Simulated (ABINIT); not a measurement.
# Beyond one shot: Ca2Sn (Fm-3m)

How far does self-consistency move the gap of Ca2Sn (Fm-3m)?

Program: ABINIT 10.8.3. Level of theory: PBEsol and many-body steps on it, plane waves. Results are calculated unless marked as measured.

## 1. The starting structure

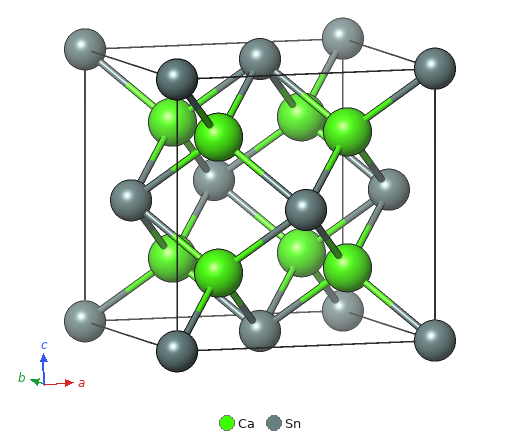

The cell as given, slightly off an axis (calcium green, tin teal). This picture shows the conventional cell, with its axes. Some periodic images of atoms are drawn too.

The cell and positions are those that the Materials Project relaxed with its own functionals (PBE, PBE+U or r2SCAN), kept fixed.

## 2. Empty states on the mesh, 2×2×2 mesh, 96 bands

This step: ABINIT 10.8.3; DFT, PBEsol, plane waves, norm-conserving pseudopotentials.

The sums over transitions need many empty states on a uniform mesh; this step solves for them.

Input file run.abi:

```
acell 3*1.0 Angstrom
rprim 
  0.000000000000 3.780530860000 3.780530860000
  3.780530860000 0.000000000000 3.780530860000
  3.780530860000 3.780530860000 0.000000000000
ntypat 2
znucl 20 50
natom 3
typat 1 1 2
xred 
  0.750000000000 0.750000000000 0.750000000000
  0.250000000000 0.250000000000 0.250000000000
  0.000000000000 0.000000000000 0.000000000000
pp_dirpath "pseudos"
pseudos "Ca.upf, Sn.upf"
ecut 32
ngkpt 2 2 2
nshiftk 1
shiftk 0 0 0
kptopt 1
chksymbreak 0
iscf -2
irdden 1
istwfk *1
nband 96
nbdbuf 8
tolwfr 1e-09
nstep 60
prtvol 0
indata_prefix "in"
outdata_prefix "out"
tmpdata_prefix "tmp"
```

On the command line:

```bash
$ OMP_NUM_THREADS=1 mpirun -n 4 abinit run.abi > log
```

Numbers of over 12 decimals in the logs are rounded to 6 here.

Log:

```text
.Version 10.8.3 of ABINIT. v10.8.2 released Aug 2026.

 Symmetries : space group Fm -3 m (#225); Bravais cF (face-center cubic)
[... echo of the input left out ...]
== DATASET  1 ==================================================================
-   mpi_nproc: 4, omp_nthreads: 1 (-1 if OMP is not activated)
-    --> not optimal distribution: autoparal keyword recommended in input file <--

--- !DatasetInfo
iteration_state: {dtset: 1, }
dimensions: {natom: 3, nkpt: 3, mband: 96, nsppol: 1, nspinor: 1, nspden: 1, mpw: 6346, }
cutoff_energies: {ecut:  32.0, pawecutdg:  -1.0, }
[...]
1.31769    1.39923    1.46134    1.46134    1.46134    1.52883    1.52883    1.52883
   1.55681    1.55681    1.60652    1.60652    1.60652    1.62421    1.69912    1.70172
 prteigrs : prtvol=0 or 1, do not print more k-points.

== END DATASET(S) ==============================================================
================================================================================

 -outvars: echo values of variables after computation  --------
            nband          96
             nkpt           3
          spgroup         225
 [... the other variables as echoed above ...]

 Calculation completed.
```

The job ended after 18 s (4 MPI ranks of Arm Neoverse V2, shared host; peak memory 0.33 GiB).

Numbers from this step:

```
gap                                                           : 0.6313 eV
k of the valence top                                          : 0.5, 0, 0
k of the conduction bottom                                    : 0.5, 0.5, 0
least direct gap                                              : 0.6953 eV
k points computed                                             : 3
lowest point of the top converged band, above the valence top : 36.25 eV
```

On this mesh the gap is 0.631 eV.

The density comes from a self-consistent run that is not shown.

## 3. Screening, 2×2×2 mesh, 88 bands, screening to 106.1 eV

The RPA dielectric matrix is built and inverted for each q.

This step: RPA screening on PBEsol, plane waves, norm-conserving pseudopotentials.

run.abi: that of step 2 with these lines changed.

```diff
@@ -21,10 +21,11 @@
 chksymbreak 0
-iscf -2
-irdden 1
 istwfk *1
-nband 96
-nbdbuf 8
-tolwfr 1e-09
-nstep 60
-prtvol 0
+occopt 1
+irdwfk 1
+optdriver 3
+nband 88
+ecuteps 3.9
+inclvkb 2
+awtr 1
+symchi 1
 indata_prefix "in"
```

Log:

```text
.Version 10.8.3 of ABINIT. v10.8.2 released Aug 2026.

 Symmetries : space group Fm -3 m (#225); Bravais cF (face-center cubic)
[... echo of the input left out ...]
== DATASET  1 ==================================================================
-   mpi_nproc: 4, omp_nthreads: 1 (-1 if OMP is not activated)

--- !DatasetInfo
iteration_state: {dtset: 1, }
dimensions: {natom: 3, nkpt: 3, mband: 88, nsppol: 1, nspinor: 1, nspden: 1, mpw: 6346, }
cutoff_energies: {ecut:  32.0, pawecutdg:  -1.0, }
electrons: {nelect:   3.40000000E+01, charge:   0.00000000E+00, occopt:   1.00000000E+00, tsmear:   1.00000000E-02, }

 SCREENING: Calculation of the susceptibility and dielectric matrices

 Based on a program developped by R.W. Godby, V. Olevano, G. Onida, and L. Reining.
 Incorporated in ABINIT by V. Olevano, G.-M. Rignanese, and M. Torrent.
.Using double precision arithmetic ; gwpc =  8

[... cell and pseudopotentials left out ...]
--------------------------------------------------------------------------------

 ==== K-mesh for the wavefunctions ====
 Number of points in the irreducible wedge :     3
[... list of points left out ...]
 Together with 48 symmetry operations and time-reversal symmetry
 yields     8 points in the full Brillouin Zone.

 ==== Q-mesh for the screening function ====
 Number of points in the irreducible wedge :     3
[... list of points left out ...]
 Together with 48 symmetry operations and time-reversal symmetry
 yields     8 points in the full Brillouin Zone.

 setmesh: FFT mesh size selected  =    36x   36x   36
          total number of points  =        46656

 vcoul_init : cutoff-mode = AUXILIARY_FUNCTION
 q-points for optical limit:   1
     1)      0.000010    0.000020    0.000030

- screening: taking advantage of time-reversal symmetry
- Maximum band index for partially occupied states nbvw = 17
- Remaining bands to be divided among processors   nbcw = 71
- Number of bands treated by each node ~17

 Number of electrons calculated from density =   34.0000; Expected =   34.0000
 average of density, n =  0.046622
 r_s =    1.7236
 omega_plasma =   20.8282 [eV]

 calculating chi0 at frequencies [eV] :
  1    0.000000E+00    0.000000E+00
  2    0.000000E+00    2.082824E+01

--------------------------------------------------------------------------------
  q-point number  1        q = ( 0.000000, 0.000000, 0.000000) [r.l.u.]
--------------------------------------------------------------------------------
[... chi0 elements left out ...]
 For q-point:  0.000010 0.000020 0.000030
  dielectric constant =  46.8096
  dielectric constant without local fields =  60.3940

  Average fulfillment of the sum rule on Im[epsilon] for q-point    1 :     53.39  [%]
[... wings left out ...]
  q-point number  2        q = ( 0.500000, 0.000000, 0.000000) [r.l.u.]
--------------------------------------------------------------------------------
[... chi0 elements left out ...]
  Average fulfillment of the sum rule on Im[epsilon] for q-point    2 :     59.91  [%]

 [... 1 further q-points ...]
```

Run time: 6.9 s. Hardware: 4 MPI ranks; peak memory 0.79 GiB.

Numbers from this step:

| Quantity | Value |
| --- | --- |
| ε∞ with local fields, on this mesh, along the program's q direction | 46.81 |
| the same without local fields | 60.39 |
| plasma frequency | 20.83 eV |
| plane waves in the screening matrix | 283 |

Local fields lower ε∞ by 22 %. On a Γ-centred mesh this coarse the value itself is usually too large, while a short band sum pulls it down.

## 4. G0W0

The self-energy is evaluated for the states that the input lists, and the levels follow from it, in one-shot runs by the linearised quasiparticle equation.

This step: G0W0 on PBEsol, plane waves, norm-conserving pseudopotentials.

run.abi: that of step 3 with these lines changed.

```diff
@@ -24,8 +24,19 @@
 irdwfk 1
-optdriver 3
+optdriver 4
 nband 88
+gwcalctyp 0
+ecutsigx 32
+symsigma 1
+nkptgw 3
+kptgw 
+  0.5000000000 0.0000000000 0.0000000000
+  0.5000000000 0.5000000000 0.0000000000
+  0.0000000000 0.0000000000 0.0000000000
+bdgw 
+  16 19
+  16 19
+  15 20
 ecuteps 3.9
-inclvkb 2
-awtr 1
-symchi 1
+irdscr 1
+ppmodel 1
 indata_prefix "in"
```

Log:

```text
.Version 10.8.3 of ABINIT. v10.8.2 released Aug 2026.

 Symmetries : space group Fm -3 m (#225); Bravais cF (face-center cubic)
[... echo of the input left out ...]
== DATASET  1 ==================================================================
-   mpi_nproc: 4, omp_nthreads: 1 (-1 if OMP is not activated)

--- !DatasetInfo
iteration_state: {dtset: 1, }
dimensions: {natom: 3, nkpt: 3, mband: 88, nsppol: 1, nspinor: 1, nspden: 1, mpw: 6346, }
cutoff_energies: {ecut:  32.0, pawecutdg:  -1.0, }
electrons: {nelect:   3.40000000E+01, charge:   0.00000000E+00, occopt:   1.00000000E+00, tsmear:   1.00000000E-02, }

 SIGMA: Calculation of the GW corrections

 Based on a program developped by R.W. Godby, V. Olevano, G. Onida, and L. Reining.
 Incorporated in ABINIT by V. Olevano, G.-M. Rignanese, and M. Torrent.
.Using double precision arithmetic ; gwpc =  8

[... cell and pseudopotentials left out ...]
--------------------------------------------------------------------------------

 ==== K-mesh for the wavefunctions ====
 Number of points in the irreducible wedge :     3
[... list of points left out ...]
 Together with 48 symmetry operations and time-reversal symmetry
 yields     8 points in the full Brillouin Zone.

 ==== Q-mesh for screening function ====
 Number of points in the irreducible wedge :     3
[... list of points left out ...]
 Together with 48 symmetry operations and time-reversal symmetry
 yields     8 points in the full Brillouin Zone.

 vcoul_init : cutoff-mode = AUXILIARY_FUNCTION
 q-points for optical limit:   1
     1)      0.000010    0.000020    0.000030
 setmesh: FFT mesh size selected  =    54x   54x   54
          total number of points  =       157464

 Number of electrons calculated from density =   34.0000; Expected =   34.0000
 average of density, n =  0.046622
 r_s =    1.7236
 omega_plasma =   20.8282 [eV]

 === KS Band Gaps ===
  >>>> For spin  1
   Minimum direct gap =   0.6951 [eV], located at k-point      :   0.5000  0.5000  0.0000
   Fundamental gap    =   0.6314 [eV], Top of valence bands at :   0.5000  0.0000  0.0000
                                       Bottom of conduction at :   0.5000  0.5000  0.0000
 SIGMA fundamental parameters:
 PLASMON POLE MODEL  1
 number of plane-waves for SigmaX                 6231
 number of plane-waves for SigmaC and W            283
 number of plane-waves for wavefunctions          6231
 number of bands                                    88
 number of independent spin polarizations            1
 number of spinorial components                      1
 number of k-points in IBZ                           3
 number of q-points in IBZ                           3
 number of symmetry operations                      48
 number of k-points in BZ                            8
 number of q-points in BZ                            8
 number of frequencies for dSigma/dE                 9
 frequency step for dSigma/dE [eV]                0.25
 number of omega for Sigma on real axis              0
 max omega for Sigma on real axis  [eV]           0.00
 zcut for avoiding poles [eV]                     0.10

 EPSILON^-1 parameters (SCR file):
 dimension of the eps^-1 matrix on file            283
 dimension of the eps^-1 matrix used               283
 number of plane-waves for wavefunctions          6231
 number of bands                                    88
 number of q-points in IBZ                           3
 number of frequencies                               2
 number of real frequencies                          1
 number of imag frequencies                          1

 matrix elements of self-energy operator (all in [eV])

 Perturbative Calculation

--- !SelfEnergy_ee
iteration_state: {dtset: 1, }
kpoint     : [   0.500,    0.000,    0.000, ]
spin       : 1
KS_gap     :    2.299
QP_gap     :    3.305
Delta_QP_KS:    1.005
data: !SigmaeeData |
     Band     E0 <VxcDFT>   SigX SigC(E0)      Z dSigC/dE  Sig(E)    E-E0       E
       16   3.441 -10.359 -11.638   1.171   0.772  -0.295 -10.442  -0.083   3.358
       17   3.441 -10.359 -11.638   1.171   0.772  -0.295 -10.442  -0.083   3.358
       18   5.741 -10.260  -4.940  -4.103   0.758  -0.320  -9.337   0.922   6.663
       19   5.741 -10.260  -4.940  -4.103   0.758  -0.320  -9.337   0.922   6.663

--- !SelfEnergy_ee
iteration_state: {dtset: 1, }
kpoint     : [   0.500,    0.500,    0.000, ]
spin       : 1
KS_gap     :    0.695
QP_gap     :    1.423
Delta_QP_KS:    0.728
data: !SigmaeeData |
     Band     E0 <VxcDFT>   SigX SigC(E0)      Z dSigC/dE  Sig(E)    E-E0       E
       16   3.378  -9.815 -11.513   1.313   0.774  -0.292 -10.113  -0.298   3.080
       17   3.378  -9.815 -11.513   1.313   0.774  -0.292 -10.113  -0.298   3.080
[...]
--- !SelfEnergy_ee
iteration_state: {dtset: 1, }
kpoint     : [   0.000,    0.000,    0.000, ]
spin       : 1
KS_gap     :    1.830
QP_gap     :    2.155
Delta_QP_KS:    0.325
data: !SigmaeeData |
     Band     E0 <VxcDFT>   SigX SigC(E0)      Z dSigC/dE  Sig(E)    E-E0       E
[...]
18   5.065  -8.503  -4.506  -3.566   0.783  -0.277  -8.165   0.338   5.403
       19   5.329 -11.390  -5.593  -4.193   0.759  -0.317 -10.172   1.218   6.547
       20   5.329 -11.390  -5.593  -4.193   0.759  -0.317 -10.172   1.218   6.547

 New Fermi energy :        1.444440E-01 Ha ,    3.930522E+00 eV

 === QP Band Gaps ===
  >>>> For spin  1
   Minimum direct gap =   1.4230 [eV], located at k-point      :   0.5000  0.5000  0.0000
   Fundamental gap    =   1.1444 [eV], Top of valence bands at :   0.5000  0.0000  0.0000
                                       Bottom of conduction at :   0.5000  0.5000  0.0000

== END DATASET(S) ==============================================================
================================================================================

 -outvars: echo values of variables after computation  --------
           etotal      0.0000000000E+00
            nband          88
             nkpt           3
          spgroup         225
 [... the other variables as echoed above ...]

 Calculation completed.
```

Elapsed: 6.8 s, on 4 MPI ranks; peak memory 0.84 GiB; 27 s of CPU time.

This step gave:

- G0W0 gap on the points computed: 1.145 eV
- starting gap on the mesh: 0.6313 eV
- k of the valence top: 0.5, 0, 0
- k of the conduction bottom: 0.5, 0.5, 0
- Z at the valence top: 0.772
- Z at the conduction bottom: 0.781
- least direct G0W0 gap on the computed points: 1.423 eV

The gap on the mesh goes from 0.63 eV to 1.15 eV, a correction of +0.51 eV.

## 5. evGW0, cycle 1

This step: evGW0 on PBEsol, plane waves, norm-conserving pseudopotentials.

run.abi: that of step 4 with these lines changed.

```diff
@@ -26,3 +26,3 @@
 nband 88
-gwcalctyp 0
+gwcalctyp 10
 ecutsigx 32
@@ -31,9 +31,9 @@
 kptgw 
+  0.0000000000 0.0000000000 0.0000000000
   0.5000000000 0.0000000000 0.0000000000
   0.5000000000 0.5000000000 0.0000000000
-  0.0000000000 0.0000000000 0.0000000000
 bdgw 
-  16 19
-  16 19
-  15 20
+  14 26
+  14 26
+  14 26
 ecuteps 3.9
```

Log:

```text
.Version 10.8.3 of ABINIT. v10.8.2 released Aug 2026.

 Symmetries : space group Fm -3 m (#225); Bravais cF (face-center cubic)
[... echo of the input left out ...]
== DATASET  1 ==================================================================
-   mpi_nproc: 4, omp_nthreads: 1 (-1 if OMP is not activated)

--- !DatasetInfo
iteration_state: {dtset: 1, }
dimensions: {natom: 3, nkpt: 3, mband: 88, nsppol: 1, nspinor: 1, nspden: 1, mpw: 6346, }
cutoff_energies: {ecut:  32.0, pawecutdg:  -1.0, }
electrons: {nelect:   3.40000000E+01, charge:   0.00000000E+00, occopt:   1.00000000E+00, tsmear:   1.00000000E-02, }

 SIGMA: Calculation of the GW corrections

 Based on a program developped by R.W. Godby, V. Olevano, G. Onida, and L. Reining.
 Incorporated in ABINIT by V. Olevano, G.-M. Rignanese, and M. Torrent.
.Using double precision arithmetic ; gwpc =  8

[... cell and pseudopotentials left out ...]
--------------------------------------------------------------------------------

 ==== K-mesh for the wavefunctions ====
 Number of points in the irreducible wedge :     3
[... list of points left out ...]
 Together with 48 symmetry operations and time-reversal symmetry
 yields     8 points in the full Brillouin Zone.

 ==== Q-mesh for screening function ====
 Number of points in the irreducible wedge :     3
[... list of points left out ...]
 Together with 48 symmetry operations and time-reversal symmetry
 yields     8 points in the full Brillouin Zone.

 vcoul_init : cutoff-mode = AUXILIARY_FUNCTION
 q-points for optical limit:   1
     1)      0.000010    0.000020    0.000030
 setmesh: FFT mesh size selected  =    54x   54x   54
          total number of points  =       157464

 Number of electrons calculated from density =   34.0000; Expected =   34.0000
[...]
--- !SelfEnergy_ee
iteration_state: {dtset: 1, }
kpoint     : [   0.500,    0.000,    0.000, ]
spin       : 1
KS_gap     :    2.299
QP_gap     :    3.305
Delta_QP_KS:    1.005
data: !SigmaeeData |
     Band     E_DFT   <VxcDFT>   E(N-1)  <Hhartree>   SigX  SigC[E(N-1)]    Z     dSigC/dE  Sig[E(N)]  DeltaE  E(N)_pert E(N)_diago
[...]
--- !SelfEnergy_ee
iteration_state: {dtset: 1, }
kpoint     : [   0.500,    0.500,    0.000, ]
spin       : 1
KS_gap     :    0.695
QP_gap     :    1.423
Delta_QP_KS:    0.728
data: !SigmaeeData |
     Band     E_DFT   <VxcDFT>   E(N-1)  <Hhartree>   SigX  SigC[E(N-1)]    Z     dSigC/dE  Sig[E(N)]  DeltaE  E(N)_pert E(N)_diago
[...]
25     8.295   -15.671     8.295    23.966    -7.884    -5.145     0.714    -0.401   -13.785     1.886    10.181    10.938
       26     8.795   -15.675     8.795    24.470    -7.857    -5.156     0.771    -0.297   -13.622     2.054    10.848    11.457

 New Fermi energy :        1.462068E-01 Ha ,    3.978491E+00 eV

 === QP Band Gaps ===
  >>>> For spin  1
   Minimum direct gap =   1.6302 [eV], located at k-point      :   0.5000  0.5000  0.0000
   Fundamental gap    =   1.2893 [eV], Top of valence bands at :   0.5000  0.0000  0.0000
                                       Bottom of conduction at :   0.5000  0.5000  0.0000

 writing QP data on file : out_QPS

 Convergence of QP corrections
 >>>>> For spin  1 <<<<<
.  kptgw no:  1; Maximum DeltaE = (   0.000   0.000) for band index: 12
.  kptgw no:  2; Maximum DeltaE = (   1.357  -0.115) for band index: 13
.  kptgw no:  3; Maximum DeltaE = (   1.649  -0.000) for band index: 13

== END DATASET(S) ==============================================================
================================================================================

 -outvars: echo values of variables after computation  --------
           etotal      0.0000000000E+00
            nband          88
             nkpt           3
          spgroup         225
 [... the other variables as echoed above ...]

 Calculation completed.
```

Wall time 15 s (4 MPI ranks); peak memory 1.2 GiB; 60 s of CPU time.

This step gave:

```
quasiparticle gap on the points computed              : 1.289 eV
gap of the density functional on the mesh             : 0.6313 eV
k of the valence top                                  : 0.5, 0, 0
k of the conduction bottom                            : 0.5, 0.5, 0
Z at the valence top                                  : 0.772
Z at the conduction bottom                            : 0.781
least direct quasiparticle gap on the computed points : 1.630 eV
```

Against G0W0 in ABINIT (2×2×2 mesh, 88 bands, screening to 106.1 eV, Godby-Needs plasmon pole), the gap moves by +0.144 eV. This first cycle still uses the starting levels; it takes the full correction, at all points of the mesh, and its linearised value is 1.145 eV.

## 6. evGW0, cycle 2

The corrected levels of the last cycle go back in.

run.abi: that of step 5 with these lines changed.

```diff
@@ -41,2 +41,3 @@
 ppmodel 1
+irdqps 1
 indata_prefix "in"
```

Log:

```text
.Version 10.8.3 of ABINIT. v10.8.2 released Aug 2026.

 Symmetries : space group Fm -3 m (#225); Bravais cF (face-center cubic)
[... echo of the input left out ...]
== DATASET  1 ==================================================================
-   mpi_nproc: 4, omp_nthreads: 1 (-1 if OMP is not activated)

--- !DatasetInfo
iteration_state: {dtset: 1, }
dimensions: {natom: 3, nkpt: 3, mband: 88, nsppol: 1, nspinor: 1, nspden: 1, mpw: 6346, }
cutoff_energies: {ecut:  32.0, pawecutdg:  -1.0, }
[...]
Convergence of QP corrections
 >>>>> For spin  1 <<<<<
.  kptgw no:  1; Maximum DeltaE = (   0.000   0.000) for band index:  1
.  kptgw no:  2; Maximum DeltaE = (  -0.092  -0.031) for band index: 13
.  kptgw no:  3; Maximum DeltaE = (  -0.273   0.008) for band index: 13

== END DATASET(S) ==============================================================
================================================================================

 -outvars: echo values of variables after computation  --------
           etotal      0.0000000000E+00
            nband          88
             nkpt           3
          spgroup         225
 [... the other variables as echoed above ...]

 Calculation completed.
```

Elapsed: 15 s, on 4 MPI ranks; peak memory 1.2 GiB.

Numbers from this step:

| Quantity | Value |
| --- | --- |
| quasiparticle gap on the points computed | 1.228 eV |
| gap of the density functional on the mesh | 0.6313 eV |
| k of the valence top | 0.5, 0, 0 |
| k of the conduction bottom | 0.5, 0.5, 0 |
| least direct quasiparticle gap on the computed points | 1.54 eV |

Against the cycle before, the gap moves by −0.061 eV.

[end of part 1 of 3]

[Paths, hosts, dates, memory and timing lines, banners, echoed tables and standing remarks are left out of the program output.]

[Logs are printed without paths, hosts, clocks, repeated set-up lines and the standing remarks that a program may print on its own settings, such as how far it seeks lower states.]

[Runs of the session that timed out or met a known fault of the program may be left out.]

[Hosts, paths, dates, database ids (printed as entryN), source tags and the programs' standing remarks are cut or masked in the printed files.]

[G0W0 gaps are taken among the corrected bands and points alone; a level outside them can change the order at an edge.]

[Where the unnamed code stands beside ABINIT at settings called matched, ABINIT's density can come from a denser mesh and the files from another edition; pairs whose starting gaps differed by over 0.03 eV were left out, so agreement reads better than it is.]
